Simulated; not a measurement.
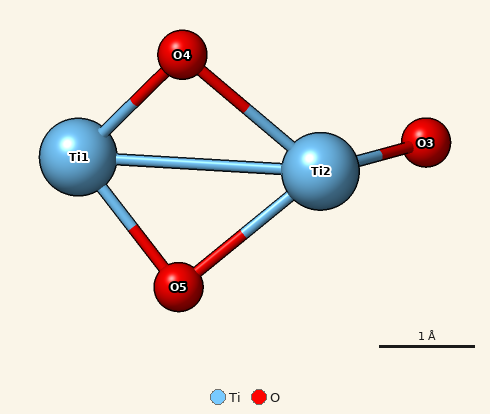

The structure as given in the input (ball-and-stick view, seen at a tilt; atoms are numbered from 1 in the order of the input). Sticks mark near contacts. Bond lengths as drawn: O–Ti 1.62 to 1.95 Å and Ti–Ti 2.58 Å.

# Run report: Ti2O3, single-point calculation

- system: Ti2O3
- method: RKS PBE0-D4/def2-TZVP

The geometry comes from this level: PBE-D4/def2-SVP.

Input file:
```yaml
crystal:
  periodic: [false, false, false]
  atoms:
    - {symbol: Ti, position_ang: [0.842879, -1.448734, 0.049779]}
    - {symbol: Ti, position_ang: [-0.257228, 0.882662, -0.081366]}
    - {symbol: O, position_ang: [-1.829559, 1.168191, 0.189600]}
    - {symbol: O, position_ang: [0.869857, -0.115301, 1.153861]}
    - {symbol: O, position_ang: [0.374050, -0.486818, -1.311874]}
basis:
  gaussian: {orbitals: def2-TZVP, initial_orbitals: start.molden}
hamiltonian: {xc: pbe0, dispersion: d4}
scf: {omitted_lower_state_checks: [starts]}
output: {orbitals: {seedname: orbitals}}
```

Machine: 4 threads of Intel Xeon @ 2.50GHz, 31 GiB of memory available, shared host.

Run as:
```bash
dft run in.yaml --threads 4 --pin off --events-out ev --progress --plain --max-ram 4787MiB
```

Output:
```
Functional definition: PBE0
  name "PBE0"
  cite "Adamo & Barone, J. Chem. Phys. 110, 6158 (1999) doi:10.1063/1.478522"
  cite "Perdew, Burke & Ernzerhof, Phys. Rev. Lett. 77, 3865 (1996) doi:10.1103/PhysRevLett.77.3865"
  parent pbe
  parameter a = 0.25
  parameter kappa = 0.804
  parameter beta = 0.06672455060314922
  exchange = (1 - a)*pbe_x(kappa = kappa, mu = beta*pi^2/3) + a*exact_x
  correlation = pbe_c(beta = beta)
these checks for a lower state are left out or cut short: starts
1385 factors; their error is unknown
mean field evaluation 1: about -52296.7454 eV, gradient 2.1e2 eV
mean field evaluation 2: about -52325.8409 eV, gradient 4.0e1 eV
mean field evaluation 4: about -52353.8286 eV, gradient 4.5e1 eV
mean field evaluation 8: about -52360.0504 eV, gradient 9.9e-3 eV
mean field -52360.30996033 eV, -1924.2058999493 hartree, gradient 7.7e-5 eV, S^2 0.000000; 0 other end points of the search recorded, 0 dependent functions left out
reference -52360.31000150 eV, -1924.2059014622 hartree; 34, 34 occupied and 149, 149 virtual orbitals, 1385 factors
Total energy: -52360.45174556 eV, -1924.2111104605 hartree
Checks for a lower state left out: starts
```

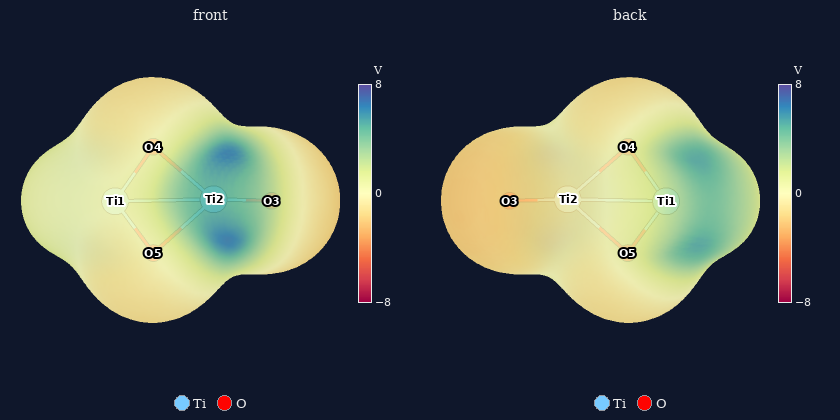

The electrostatic potential painted on the density surface at 0.002 e/bohr³, seen face on and from behind; red is negative and blue positive. A positive charge is drawn to the negative regions and a negative charge to the positive ones.

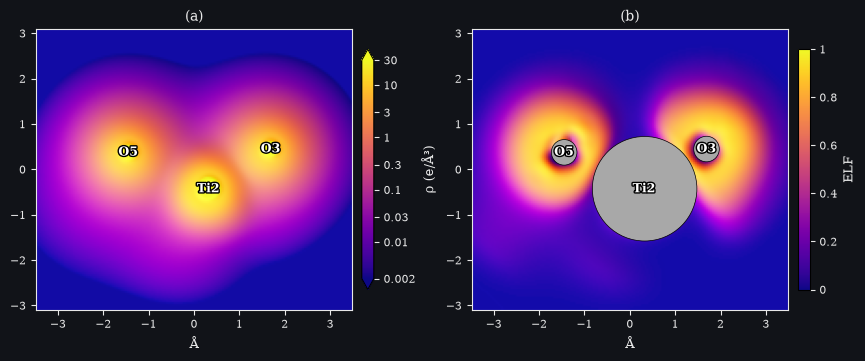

(a) total electron density; (b) electron localisation function on the plane of atoms O3, Ti2 and O5. Grey discs, where drawn, cover atomic cores. The section cuts through Ti and O sites.

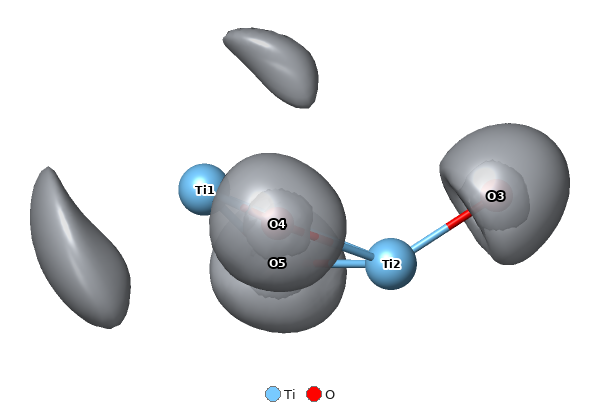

Isosurface of the ELF at 0.75 (grey), seen from the side. Only the valence region is drawn (cores and ρ < 0.01 e/Å³ removed). Profiles from the grid: Ti–O (1.62 Å): the ELF peaks at about 0.80 in the valence shell of O, 0.5 Å from its nucleus, and drops to about 0.40 between the two atoms. Ti–Ti (2.58 Å): the ELF is about 0.15 at the midpoint.

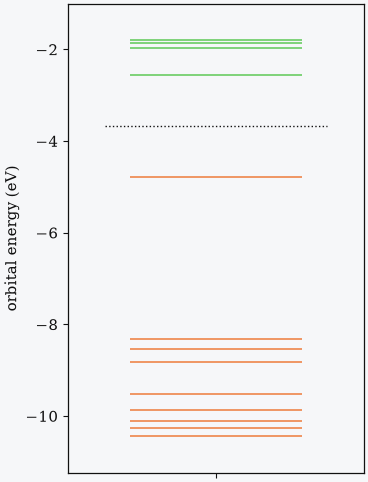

Orbital energies near the frontier; the dotted line parts filled from empty levels, and levels within 0.02 eV of each other stand side by side. Highest filled −4.79 eV, lowest empty −2.56 eV, 2.23 eV apart.

Summary:

```tsv
quantity	value
outcome	converged
total energy	−52360.4517 eV
mean-field energy	−52360.3100 eV
dispersion energy	−0.1417 eV
SCF solution under orbital rotations	stable
HOMO	−4.79 eV
LUMO	−2.56 eV
wall time	4.6 s (CPU time 16 s)
peak memory	0.51 GiB
```
